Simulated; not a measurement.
# Single-point calculation of Ge$_{6}$H$_{12}$ (charge +1)

Ge$_{6}$H$_{12}$ (Ge6H12 ring rod), charge +1, multiplicity 2, computed with UKS PBE-D4/def2-SVP.

The geometry comes from this level: PBE0-D4/def2-SVP.

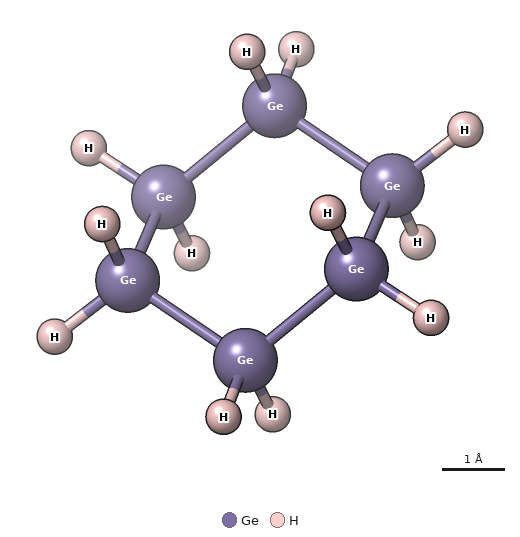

Figure 1. The input geometry (ball-and-stick view, seen at a tilt). Sticks mark near contacts. Bond lengths as drawn: Ge–Ge 2.43 Å and Ge–H 1.54 Å.

## Input file
```yaml
crystal:
  periodic: [false, false, false]
  atoms:
    - {symbol: Ge, position_ang: [-0.699800, -0.696490, 2.104094]}
    - {symbol: Ge, position_ang: [2.101784, -0.702980, -0.700354]}
    - {symbol: Ge, position_ang: [-0.697971, 2.103028, -0.701816]}
    - {symbol: Ge, position_ang: [-2.102123, 0.702671, 0.699641]}
    - {symbol: Ge, position_ang: [0.699421, 0.696824, -2.104128]}
    - {symbol: Ge, position_ang: [0.698476, -2.102663, 0.702627]}
    - {symbol: H, position_ang: [-1.562178, -1.556354, 3.051484]}
    - {symbol: H, position_ang: [0.204730, 0.207426, 2.967636]}
    - {symbol: H, position_ang: [3.045911, -1.567235, -1.561938]}
    - {symbol: H, position_ang: [2.968797, 0.200710, 0.201100]}
    - {symbol: H, position_ang: [-1.558964, 3.049532, -1.564038]}
    - {symbol: H, position_ang: [0.207170, 2.967502, 0.200588]}
    - {symbol: H, position_ang: [-2.967735, -0.201373, -0.202796]}
    - {symbol: H, position_ang: [-3.047589, 1.566124, 1.560569]}
    - {symbol: H, position_ang: [-0.205675, -0.206734, -2.967462]}
    - {symbol: H, position_ang: [1.561770, 1.556478, -3.051750]}
    - {symbol: H, position_ang: [-0.206213, -2.968502, -0.198941]}
    - {symbol: H, position_ang: [1.560198, -3.047943, 1.565495]}
basis:
  gaussian: {orbitals: def2-SVP}
total_charge: 1
magnetization: {spin_polarized: true, initial_magnetization: 1}
hamiltonian: {xc: pbe, dispersion: d4}
scf: {omitted_lower_state_checks: [starts]}
output: {orbitals: {seedname: orbitals}}
```

Run as:
```bash
dft run in.yaml --threads 4 --pin off --events-out ev --progress --plain --max-ram 4787MiB
```

## What the program printed
```
Functional definition: PBE
  name "PBE"
  cite "Perdew, Burke & Ernzerhof, Phys. Rev. Lett. 77, 3865 (1996) doi:10.1103/PhysRevLett.77.3865"
  parent pbe
  parameter kappa = 0.804
  parameter beta = 0.06672455060314922
  exchange = pbe_x(kappa = kappa, mu = beta*pi^2/3)
  correlation = pbe_c(beta = beta)
these checks for a lower state are left out or cut short: starts
2802 factors; their error is unknown
mean field evaluation 1: about -339200.7796 eV, gradient 3.0e1 eV
mean field evaluation 2: about -339201.8672 eV, gradient 3.0e1 eV
mean field evaluation 4: about -339203.3220 eV, gradient 4.4e0 eV
mean field evaluation 8: about -339203.4260 eV, gradient 2.8e0 eV
mean field evaluation 16: about -339203.4930 eV, gradient 3.9e-2 eV
mean field -339203.29833529 eV, -12465.4912935683 hartree, gradient 9.7e-6 eV, S^2 0.751725; 0 other end points of the search recorded, 0 dependent functions left out
reference -339203.29838878 eV, -12465.4912955340 hartree; 102, 101 occupied and 150, 151 virtual orbitals, 2802 factors
Total energy: -339203.90821048 eV, -12465.5137060684 hartree
Checks for a lower state left out: starts
```

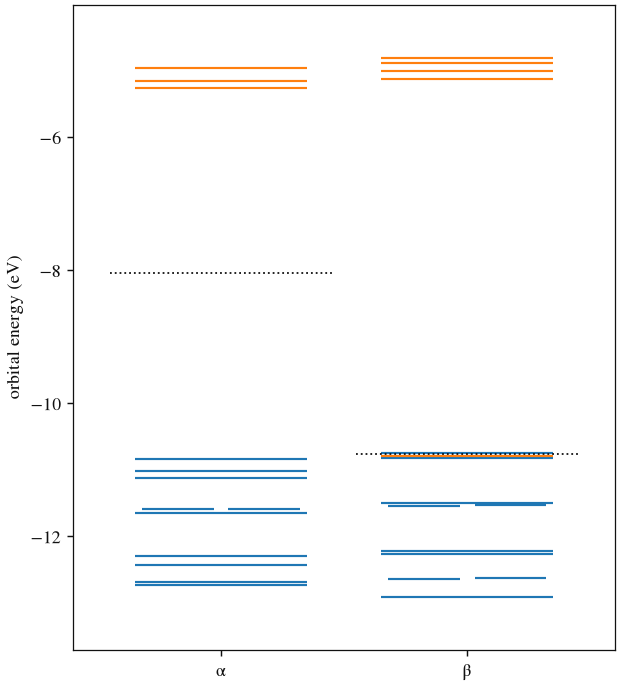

Figure 2. Orbital energies near the frontier for α and β spins; the dotted line parts filled from empty levels, and levels within 0.02 eV of each other stand side by side. α: highest filled −10.83 eV, lowest empty −5.26 eV, 5.57 eV apart; β: highest filled −10.75 eV, lowest empty −10.78 eV, −0.03 eV apart.

## Results in brief

- outcome: converged
- total energy: −339203.9082 eV
- mean-field energy: −339203.2984 eV
- dispersion energy: −0.6098 eV
- ⟨S²⟩: 0.752
- SCF solution under orbital rotations: stable
- HOMO (either spin): −10.75 eV
- LUMO (either spin): −10.78 eV
- hardware: 4 threads of Arm Neoverse V2, 23 GiB of memory available, shared host
- wall time: 34 s (CPU time 2.2 min)
- peak memory: 1.3 GiB
